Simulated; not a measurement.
**Levels of theory for the phonons of Os (P6_3/mmc, 2 atoms in the cell)**

Wanted: the same phonon run on Os (P6_3/mmc, 2 atoms in the cell) at several levels of theory.

Calculated with an electronic-structure code; DFT PBEsol, scalar-relativistic, plane waves, PAW; PAW set soft_1, in the first sound run; inputs show where later runs differ.

### Step 1. The starting structure

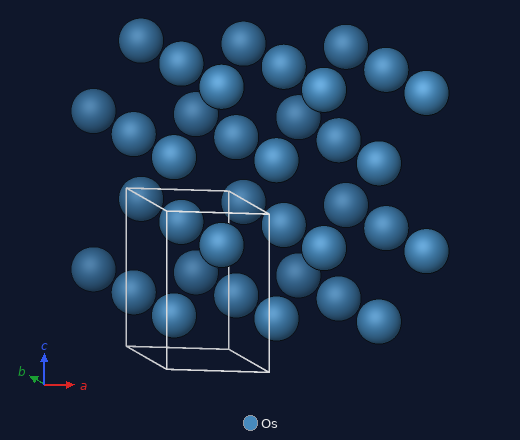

The starting structure, seen slightly off an axis (osmium blue). 3×3×2 cells are drawn.

As a file:

```cif
data_structure
_symmetry_space_group_name_H-M 'P 1'
_symmetry_Int_Tables_number 1
_cell_length_a 2.7341
_cell_length_b 2.7341
_cell_length_c 4.3197
_cell_angle_alpha 90.000
_cell_angle_beta 90.000
_cell_angle_gamma 120.000
_cell_volume 27.96
loop_
_atom_site_label
_atom_site_type_symbol
_atom_site_fract_x
_atom_site_fract_y
_atom_site_fract_z
_atom_site_occupancy
Os1 Os 0.33333 0.66667 0.25000 1
Os2 Os 0.66667 0.33333 0.75000 1
```

### Step 2. Bringing the structure to rest

The cell and atoms are relaxed, since residual forces and stress would shift the frequencies.

input.yaml reads:

```yaml
crystal:
  lattice:
    - [2.7341, 0.0, 0.0]
    - [-1.36705, 2.3678000565, 0.0]
    - [0.0, 0.0, 4.3197]
  atoms:
    - { symbol: Os, position: [0.3333333333, 0.6666666667, 0.25] }
    - { symbol: Os, position: [0.6666666667, 0.3333333333, 0.75] }
kpoints:
  mp_grid: { grid: [18, 18, 10] }
hamiltonian:
  xc: pbesol
  pseudopotentials: { kind: paw, paw: { folder: soft_1 }, xc_functional: pbe }
scf:
  occupations: { method: gaussian, width: 0.1 }
output:
  forces: true
  stress: true
  eigenvalues: true
relax:
  adjacent_minimum: "off"
  f_tol: 0.005
  max_steps: 80
  cell: { stress_tol: 0.05 }
```

Started as:

```
$ dft run input.yaml --threads 4 --pin off --max-ram 16384MiB --backend cpu --events-out ev --progress --plain --runs-dir out
```

Numbers of over 12 decimals in the logs are rounded to 6 here.

What it wrote:

```text
Engine: dft, aarch64-unknown-linux-gnu
Pseudopotentials: kind: paw
Pseudopotential: Os, paw, valence charge 16, recommended cutoff 420 eV (normal), soft_1/Os.paw
Functional definition: PBEsol
  exchange = pbesol_x
  correlation = pbesol_c
Crystal: 2 atoms, lattice volume = 27.965 Å³
Basis set: ecut = 420 eV, 537 PW (Γ), exchange–correlation on 40×40×60 points (8 copies of the dense FFT grid, shifted against one another)
Bands: 20, of which v1, the nominal top of the filled ones, is band 16 counted from 1 (15 counted from 0)
Symmetry: 24 space group operations
Space group: P63/mmc (ITA 194), of the structure as read, at distance tolerance 3.0e-5 Å
k-points: 222 of 3240
Non-local potential: Os, projectors of the file, l = 0: 3, l = 1: 2, l = 2: 2, l = 3: 1
PAW form: soft (Blöchl's): semilocal exchange-correlation on the pseudo side does not see the compensation charge
PAW frozen core: Os, regenerated for the run's functional, and the local potential with it (the file was generated under x = pbe(κ = 0.804, μ = 0.219515), c = pbe(β = 0.066725))
PAW one-centre angular grid: Os, 590 points (default); XC on 64 Gauss nodes
Initial density: superposition of atomic densities (chi_scale 0.1, normalization cell)
Initial wavefunctions: pseudopotential atomic-orbital guess
Functional: x = pbesol(κ = 0.804, μ = 0.123457), c = pbesol(β = 0.046)
SCF iter   1: F=—  HF=-22505.017188 eV  |F-HF|=—  |Δ(HF+E_count)|=         —  Δρ=6.34e-2  dr2=9.63e-1  ethr=3.10e-3  ⟨swp⟩=4.8  Hψ=17423  notcnv=0
preconditioner: auto → none  [metal: Δε(μ)=0.011 eV  Ē_g=7.101 eV  σ=0.100 eV  W_gap=0.06  n_scr=8 (ndim 8)  ℏωp=28.1 eV  f_vac=0.000  D(μ)=1.55/eV (n_scr^D=22)  sad-step TF]
SCF iter   2: F=—  HF=-22504.759013 eV  |F-HF|=—  |Δ(HF+E_count)|=   2.58e-1  Δρ=3.62e-2  dr2=3.00e-1  ethr=3.01e-3  ⟨swp⟩=2.0  Hψ=7010  notcnv=0  defer=51
SCF iter   3: F=—  HF=-22504.655502 eV  |F-HF|=—  |Δ(HF+E_count)|=   1.04e-1  Δρ=1.84e-3  dr2=3.43e-4  ethr=9.38e-4  ⟨swp⟩=2.0  Hψ=6962  notcnv=0  defer=51
SCF iter   4: F=—  HF=-22504.655432 eV  |F-HF|=—  |Δ(HF+E_count)|=   6.99e-5  Δρ=2.57e-4  dr2=1.28e-5  ethr=1.07e-6  ⟨swp⟩=2.0  Hψ=7909  notcnv=0  defer=51
SCF iter   5: F=—  HF=-22504.655444 eV  |F-HF|=—  |Δ(HF+E_count)|=   1.17e-5  Δρ=5.35e-5  dr2=2.82e-7  ethr=4.00e-8  ⟨swp⟩=2.6  Hψ=7336  notcnv=0  defer=51
SCF iter   6: F=-22504.655444 eV  HF=-22504.655444 eV  |F-HF|=1.84e-8  |Δ(HF+E_count)|=   1.28e-7  Δρ=1.30e-5  dr2=3.25e-8  ethr=3.13e-10  ⟨swp⟩=5.7  Hψ=17453  notcnv=0
SCF 1 converged in 6 iterations: F = -22504.655444 eV  dr2 = 3.25e-8
  greatest PAW one-centre occupation: 1.000 electrons in one spin orbital (limit 2), on the Os atom at site 1 (counted from 0), in its partial waves of l = 0
relax step   1: F+E_penalty+E_count = -22504.65544419 eV  Δ(F+E_penalty+E_count) = +0.000e0 eV  max|allowed force component| = 1.758e-16 eV/Å  Δτ_max = 0.0000 Å  P = -2.721 GPa  Ω = 27.965 Å³  (6 SCF iters, dr2 threshold 1.00e-7 eV, accepted)
Crystal: 2 atoms, lattice volume = 27.408 Å³
Initial density: handed on by an earlier stage of this run
Initial wavefunctions: those handed on with the density
iter 1 solved again at ethr=2.70e-7 eV; its pass at ethr=3.10e-3 eV (dr2=8.63e-5 eV) is discarded
SCF iter   1: F=—  HF=-22504.650169 eV  |F-HF|=—  |Δ(HF+E_count)|=         —  Δρ=9.00e-4  dr2=7.89e-5  ethr=2.70e-7  ⟨swp⟩=2.4  Hψ=26839  notcnv=0
preconditioner: auto → none  [metal: Δε(μ)=0.021 eV  Ē_g=7.058 eV  σ=0.100 eV  W_gap=0.12  n_scr=8 (ndim 8)  ℏωp=28.4 eV  f_vac=0.000  D(μ)=1.43/eV (n_scr^D=22)]
SCF iter   2: F=—  HF=-22504.650201 eV  |F-HF|=—  |Δ(HF+E_count)|=   3.15e-5  Δρ=4.25e-4  dr2=1.57e-5  ethr=2.47e-7  ⟨swp⟩=1.0  Hψ=4440  notcnv=0
iter 3 did not close the SCF: its close was put off for the readings that it lacked (scf_convergence_deferred on its scf_iter line)
SCF iter   3: F=-22504.650210 eV  HF=-22504.650210 eV  |F-HF|=1.08e-7  |Δ(HF+E_count)|=   9.54e-6  Δρ=3.02e-5  dr2=1.91e-7  ethr=4.90e-8  ⟨swp⟩=1.0  Hψ=4440  notcnv=0
iter 4 did not close the SCF: its close was put off for the readings that it lacked (scf_convergence_deferred on its scf_iter line)
SCF iter   4: F=-22504.650210 eV  HF=-22504.650210 eV  |F-HF|=2.30e-9  |Δ(HF+E_count)|=   5.21e-8  Δρ=6.51e-6  dr2=2.25e-9  ethr=5.97e-10  ⟨swp⟩=2.0  Hψ=7909  notcnv=0
iter 5 did not close the SCF: its close was put off for the readings that it lacked (scf_convergence_deferred on its scf_iter line)
SCF iter   5: F=-22504.650210 eV  HF=-22504.650210 eV  |F-HF|=1.09e-11  |Δ(HF+E_count)|=   2.49e-9  Δρ=1.39e-6  dr2=1.12e-10  ethr=7.05e-12  ⟨swp⟩=2.3  Hψ=6823  notcnv=0
SCF iter   6: F=-22504.650210 eV  HF=-22504.650210 eV  |F-HF|=3.64e-12  |Δ(HF+E_count)|=  3.64e-12  Δρ=1.22e-7  dr2=1.82e-12  ethr=1.00e-12  ⟨swp⟩=1.0  Hψ=9768  notcnv=0
SCF 2 converged in 6 iterations: F = -22504.650210 eV  dr2 = 1.82e-12
relax step   2: F+E_penalty+E_count = -22504.65021042 eV  Δ(F+E_penalty+E_count) = +5.234e-3 eV  max|allowed force component| = 1.573e-16 eV/Å  Δτ_max = 0.0000 Å  P = +6.072 GPa  Ω = 27.408 Å³  energy of the carried Pulay correction = +3.983e-4 eV  (6 SCF iters, dr2 threshold 2.00e-7 eV, rejected (line search))
Crystal: 2 atoms, lattice volume = 27.790 Å³
iter 1 solved again at ethr=1.26e-7 eV; its pass at ethr=3.10e-3 eV (dr2=4.04e-5 eV) is discarded
SCF iter   1: F=—  HF=-22504.657095 eV  |F-HF|=—  |Δ(HF+E_count)|=         —  Δρ=6.20e-4  dr2=3.84e-5  ethr=1.26e-7  ⟨swp⟩=3.2  Hψ=25472  notcnv=0
preconditioner: auto → none  [metal: Δε(μ)=0.019 eV  Ē_g=6.929 eV  σ=0.100 eV  W_gap=0.11  n_scr=8 (ndim 8)  ℏωp=28.2 eV  f_vac=0.000  D(μ)=1.48/eV (n_scr^D=22)]
SCF iter   2: F=—  HF=-22504.657116 eV  |F-HF|=—  |Δ(HF+E_count)|=   2.10e-5  Δρ=2.94e-4  dr2=7.74e-6  ethr=1.20e-7  ⟨swp⟩=1.0  Hψ=4440  notcnv=0
SCF iter   3: F=—  HF=-22504.657120 eV  |F-HF|=—  |Δ(HF+E_count)|=   4.15e-6  Δρ=1.88e-5  dr2=6.40e-8  ethr=2.42e-8  ⟨swp⟩=1.3  Hψ=5045  notcnv=0
SCF iter   4: F=—  HF=-22504.657126 eV  |F-HF|=—  |Δ(HF+E_count)|=   5.66e-6  Δρ=4.66e-6  dr2=1.25e-9  ethr=2.00e-10  ⟨swp⟩=2.1  Hψ=7973  notcnv=0
SCF iter   5: F=—  HF=-22504.657126 eV  |F-HF|=—  |Δ(HF+E_count)|=  9.20e-10  Δρ=8.45e-7  dr2=4.43e-11  ethr=3.91e-12  ⟨swp⟩=2.3  Hψ=6220  notcnv=0
SCF iter   6: F=-22504.657126 eV  HF=-22504.657126 eV  |F-HF|=3.64e-12  |Δ(HF+E_count)|=  3.64e-12  Δρ=7.48e-8  dr2=8.67e-13  ethr=1.00e-12  ⟨swp⟩=5.1  Hψ=17897  notcnv=0
SCF 3 converged in 6 iterations: F = -22504.657126 eV  dr2 = 8.67e-13
relax step   3: F+E_penalty+E_count = -22504.65712601 eV  Δ(F+E_penalty+E_count) = -1.682e-3 eV  max|allowed force component| = 1.480e-16 eV/Å  Δτ_max = 0.0000 Å  P = -0.072 GPa  Ω = 27.790 Å³  energy of the carried Pulay correction = +1.241e-4 eV  (6 SCF iters, accepted)
[...]
relax step   4: F+E_penalty+E_count = -22504.65713054 eV  Δ(F+E_penalty+E_count) = -4.531e-6 eV  max|allowed force component| = 6.476e-17 eV/Å  Δτ_max = 0.0000 Å  P = +0.001 GPa  Ω = 27.785 Å³  energy of the carried Pulay correction = +1.274e-4 eV  (6 SCF iters, dr2 threshold 1.66e-8 eV, accepted)
Initial wavefunctions: pseudopotential atomic-orbital guess (no wavefunctions were taken with the density)
iter 1 solved again at ethr=1.76e-8 eV; its pass at ethr=3.10e-3 eV (dr2=5.63e-6 eV) is discarded
SCF iter   1: F=—  HF=-22504.656980 eV  |F-HF|=—  |Δ(HF+E_count)|=         —  Δρ=1.72e-5  dr2=1.55e-8  ethr=1.76e-8  ⟨swp⟩=3.3  Hψ=30776  notcnv=0
SCF iter   2: F=—  HF=-22504.656995 eV  |F-HF|=—  |Δ(HF+E_count)|=   1.42e-5  Δρ=7.98e-6  dr2=2.58e-9  ethr=4.83e-11  ⟨swp⟩=2.3  Hψ=7871  notcnv=0
SCF iter   3: F=—  HF=-22504.656995 eV  |F-HF|=—  |Δ(HF+E_count)|=   1.57e-9  Δρ=1.12e-6  dr2=4.85e-11  ethr=8.05e-12  ⟨swp⟩=2.5  Hψ=8073  notcnv=0
iter 4 did not close the SCF: its close was put off for the readings that it lacked (scf_convergence_deferred on its scf_iter line)
SCF iter   4: F=-22504.656995 eV  HF=-22504.656995 eV  |F-HF|=0.00e0  |Δ(HF+E_count)|=  5.82e-11  Δρ=1.44e-7  dr2=1.23e-12  ethr=1.00e-12  ⟨swp⟩=1.0  Hψ=4440  notcnv=0
iter 5 did not close the SCF: its close was put off for the readings that it lacked (scf_convergence_deferred on its scf_iter line)
SCF iter   5: F=-22504.656995 eV  HF=-22504.656995 eV  |F-HF|=1.09e-11  |Δ(HF+E_count)|=  3.64e-12  Δρ=7.70e-9  dr2=8.67e-15  ethr=1.00e-12  ⟨swp⟩=1.0  Hψ=4440  notcnv=0
iter 6 did not close the SCF: its close was put off for the readings that it lacked (scf_convergence_deferred on its scf_iter line)
SCF iter   6: F=-22504.656995 eV  HF=-22504.656995 eV  |F-HF|=7.28e-12  |Δ(HF+E_count)|=  3.64e-12  Δρ=1.69e-9  dr2=1.76e-16  ethr=1.00e-12  ⟨swp⟩=1.0  Hψ=4440  notcnv=0
iter 7 did not close the SCF: its close was put off for the readings that it lacked (scf_convergence_deferred on its scf_iter line)
SCF iter   7: F=-22504.656995 eV  HF=-22504.656995 eV  |F-HF|=7.28e-12  |Δ(HF+E_count)|=  7.28e-12  Δρ=4.92e-10  dr2=9.13e-18  ethr=1.00e-12  ⟨swp⟩=1.0  Hψ=4440  notcnv=0
SCF iter   8: F=-22504.656995 eV  HF=-22504.656995 eV  |F-HF|=7.28e-12  |Δ(HF+E_count)|=  7.28e-12  Δρ=2.81e-11  dr2=1.98e-19  ethr=1.00e-12  ⟨swp⟩=1.5  Hψ=9916  notcnv=0
SCF 5 converged in 8 iterations: F = -22504.656995 eV  dr2 = 1.98e-19
relax step   5: F+E_penalty+E_count = -22504.65699457 eV  Δ(F+E_penalty+E_count) = +1.360e-4 eV  max|allowed force component| = 7.401e-17 eV/Å  Δτ_max = 0.0000 Å  P = +0.004 GPa  Ω = 27.785 Å³  stress off target by 6.71e-3 GPa  SCF on the basis re-selected at this cell (its energy is not comparable with the rows above)  (8 SCF iters)
basis re-selected at this cell: Δ(F+E_penalty+E_count) = +1.360e-4 eV, ΔP = +0.003 GPa vs the last step (what re-selecting the basis moved, of the pressure what is left beyond the Pulay correction that the steps carried, after the strain that the cell walked since its last selection, with what the two solves' SCF thresholds leave and, on support functions, any second-order correction that the steps lacked; it is no m [...]
SCF converged after 8 iterations
Free energy (F): -22504.656995 eV
Harris-Foulkes:  -22504.656995 eV  (|F-HF|=7.28e-12)
Internal energy: -22504.649591 eV  (E = F + TS)
E sigma→0 (E₀):  -22504.653293 eV
Entropy (-TS):   -0.007404 eV (-3.702 meV/atom)
Fermi energy:    26.046867 eV
--- Per-component energies (eV) ---
  E_band       = -129.459485
  E_kinetic    = 985.153081
  E_local      = -1813.819440  (includes V_loc(G=0)·N_el)
  E_nonlocal   = 398.204403
  E_hartree    = 648.925184
  E_xc         = -465.821906
  E_vxc        = -492.801561  (∫ρ·V_xc dr)
  E_paw        = -17829.671438  (= ΣΔE_a)
  E_vpaw       = -504.047213  (= ΣTr[D̂ρ^β])
  E_aug_tail   = 0.000876  (compensation charges beyond the density's cutoff)
  E_ewald      = -4428.116346
  E_core_change = 0.495995  (= ΣΔE_core)
  E_smearing   = -0.007404  (= −TS)
  E_closure    = 0.000000  (closes the sum)
  Σ components = -22504.656995   (vs F -22504.656995, Δ=0.00e0)
--- Forces (eV/Å), atoms counted from 1 ---
  atom   1  Os    -0.00000000    -0.00000000    -0.00000000
  atom   2  Os     0.00000000     0.00000000     0.00000000
  max |Σ_I F_I| component: 0.00e0 eV/Å
--- Stress (GPa, compression-positive) ---
        0.003195       0.000000       0.000000
        0.000000       0.003195       0.000000
        0.000000       0.000000       0.006710
  P = ⅓ Tr σ = 0.0044 GPa (0.044 kbar)
--- Band table (eV; the first three rows and the last of 222) ---
  k-point 0: bands = [... 12 lower, 23.2000, 23.8044, 23.8044, 24.4824, 24.4824, 26.0382, 27.7691, 27.7691]
  k-point 1: bands = [... 12 lower, 23.1257, 23.7206, 23.7206, 24.6760, 24.6760, 25.6222, 27.7876, 27.7876]
  k-point 2: bands = [... 12 lower, 22.9245, 23.5040, 23.5040, 24.6524, 25.1481, 25.1481, 27.7968, 27.7968]
  k-point 221: bands = [... 12 lower, 22.5768, 22.5768, 24.6606, 24.6606, 27.7081, 27.7081, 34.4628, 34.4628]
--- Relaxed structure (4 steps of the walk, 3 accepted, 1 SCFs on fresh bases) ---
  F+E_penalty+E_count = -22504.65699457 eV   max|allowed force component| = 7.401e-17 eV/Å   (the final SCF, on the basis selected at the relaxed cell)
  cell:  # Å, volume = 27.7854 Å³
    - [2.727274, 0, 0]
    - [-1.363637, 2.361889, 0]
    - [0, 0, 4.313486]
  atoms:
    - { symbol: Os, position: [0.333333, 0.666667, 0.250000] }
    - { symbol: Os, position: [0.666667, 0.333333, 0.75] }
```

Wall time 6.2 s (4 threads of Arm Neoverse V2, shared host); peak memory 0.41 GiB; 23 s of CPU time.

The steps of the relaxation:

```
step  energy less that of the first step (eV)  largest force component (eV/Å)  pressure (GPa)  volume (Å³)
   1                                   0.0000                          0.0000           -2.72        27.96
   2                                   0.0052                          0.0000            6.07        27.41
   3                                  -0.0017                          0.0000           -0.07        27.79
   4                                  -0.0017                          0.0000            0.00        27.79
  5*                                  -0.0016                          0.0000            0.00        27.79
```

Relaxation steps marked * repeat the geometry before them on a plane-wave basis chosen anew for their cell, so energy and pressure can jump there. Relaxation step 2 was tried and not accepted.

The run keeps the 24 symmetry operations that it works with, so distortions that break them were not tested.

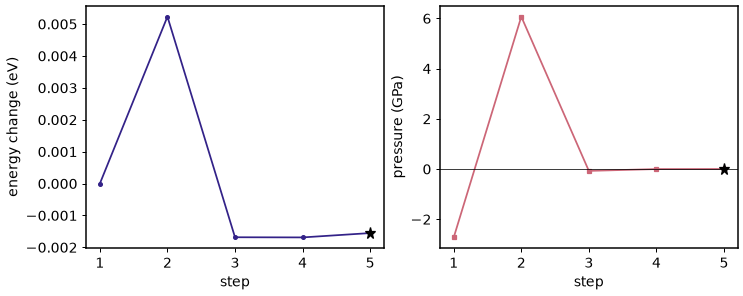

Energy and pressure along the relaxation. Stars mark steps on a basis chosen anew.

```
conventional cell, symmetrised  before  after  change
                         a (Å)   2.734  2.727  -0.2 %
                         b (Å)   2.734  2.727  -0.2 %
                         c (Å)   4.320  4.313  -0.1 %
              volume (Å³/atom)   13.98  13.89  -0.6 %
```

The relaxed structure:

```
Os
1.0
     2.72727    0.00000    0.00000
    -1.36364    2.36189    0.00000
     0.00000    0.00000    4.31349
Os
2
Cartesian
  0.0000 1.5746 1.0784
  1.3636 0.7873 3.2351
```

This step gave:

| Quantity | Value |
| --- | --- |
| pressure | 0.004366 GPa |
| volume per atom | 13.89 Å³ |
| gap on the k-mesh | 0 eV |

In this step the volume went from 13.98 to 13.89 Å³/atom.

### Step 3. Tight relaxation

Phonons need a cell at rest on their own settings, so the relaxation is repeated with tight tolerances on forces and stress, using the mesh and the filling of the phonon run that follows.

input.yaml, the sections that differ from step 2:

```yaml
crystal:
  lattice:
    - [2.727274435, 0.0, 0.0]
    - [-1.3636372175, 2.3618889438, 0.0]
    - [0.0, 0.0, 4.3134858177]
  atoms:
    - { symbol: Os, position: [0.3333333333, 0.6666666667, 0.25] }
    - { symbol: Os, position: [0.6666666667, 0.3333333333, 0.75] }
kpoints:
  mp_grid: { grid: [18, 18, 12] }
scf:
  occupations: { method: methfessel_paxton, width: 0.2 }
relax:
  adjacent_minimum: "off"
  f_tol: 0.001
  max_steps: 60
  cell: { stress_tol: 0.01 }
# hamiltonian, output: as in step 2
```

What it wrote:

```text
[...]
Crystal: 2 atoms, lattice volume = 27.785 Å³
Basis set: ecut = 420 eV, 537 PW (Γ), exchange–correlation on 40×40×60 points (8 copies of the dense FFT grid, shifted against one another)
Bands: 20, of which v1, the nominal top of the filled ones, is band 16 counted from 1 (15 counted from 0)
Symmetry: 24 space group operations
[...]
k-points: 259 of 3888
[...]
k-point 258: bands = [... 12 lower, 22.5800, 22.5800, 24.6653, 24.6653, 27.7072, 27.7072, 34.4635, 34.4635]
--- Relaxed structure (3 steps of the walk, 2 accepted, 1 SCFs on fresh bases) ---
[...]
cell:  # Å, volume = 27.7828 Å³
    - [2.727882, 0.0, 0.0]
    - [-1.363941, 2.362415, 0.0]
    - [0.0, 0.0, 4.311167]
  atoms:
    - { symbol: Os, position: [0.333333, 0.666667, 0.25] }
    - { symbol: Os, position: [0.666667, 0.333333, 0.75] }
[key lines of the parts left out:]
SCF converged after 4 iterations
Free energy (F): -22504.656562 eV
Fermi energy:    26.052882 eV
P = ⅓ Tr σ = -0.0003 GPa (-0.003 kbar)
```

The job ended after 5.5 s (4 threads; peak memory 0.41 GiB).

Little changed from the start: no atom moved by 0.005 Å and no cell edge by 0.1 %.

Numbers from this step:

```
pressure : -3.14e-4 GPa
```

The forces vanish by symmetry and the pressure is 0.000 GPa, within the tolerances set. The cell now holds 13.89 Å³/atom.

(Continued in part 2 of 3.)

[Logs are printed without paths, hosts, clocks, repeated set-up lines and the standing remarks that a program may print on its own settings, such as how far it seeks lower states.]

[Hosts, paths, dates, database ids (printed as entryN), source tags and the programs' standing remarks are cut or masked in the printed files.]
